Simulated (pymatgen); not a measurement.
# X-ray and neutron powder patterns of EuZn₂P₂

EuZn₂P₂, trigonal, space group P3̄m1 (No. 164), with a = 4.064 Å and c = 6.911 Å (computed by DFT). The two patterns below are simulations from the same structure, for Mo Kα₁ radiation (0.7093 Å) and neutrons of 1.622 Å (without magnetic scattering). The axis d doesn’t depend on the wavelength, so lines of the same planes stand at the same place.

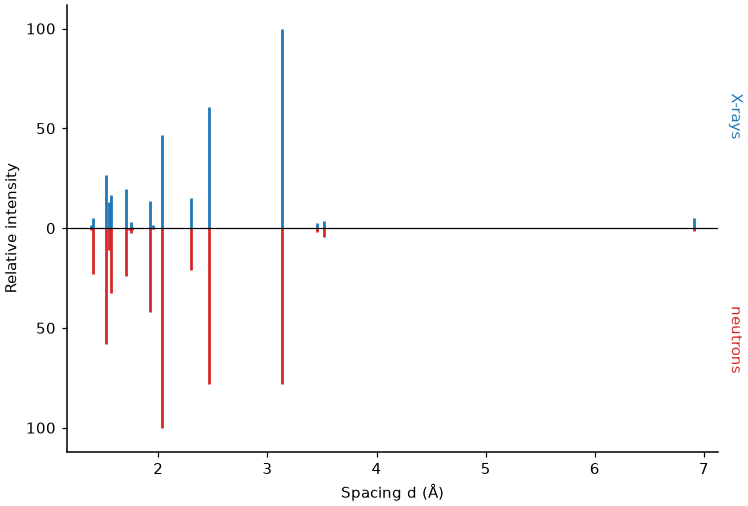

In the range that both cover, (101) (d = 3.136 Å) is the strongest line with X-rays and (110) (d = 2.032 Å) with neutrons. (110) goes from 47 % with X-rays to 100 % with neutrons. X-rays scatter from electrons, so Eu with 63 of them outweighs P with 15, and the atoms' scattering falls off towards small d. Neutrons scatter from nuclei, without such a fall-off, and with scattering lengths that have nothing to do with the number of electrons: 7.2 fm for Eu, 5.7 fm for Zn and 5.1 fm for P. The X-ray pattern was computed with the atoms at rest, the neutron pattern with B factors of 0.5 to 0.7 Å². Both patterns are scaled to their strongest line in the range shown; lines under about 0.5 % are missing.

Wall times of the underlying runs (pymatgen, EuZn2P2), all on 1 thread of Intel Xeon 6975P-C (Granite Rapids), shared host:

| run | wall time |
| --- | --- |
| X-ray powder pattern | 2.5 s |
| neutron powder pattern | 2.5 s |
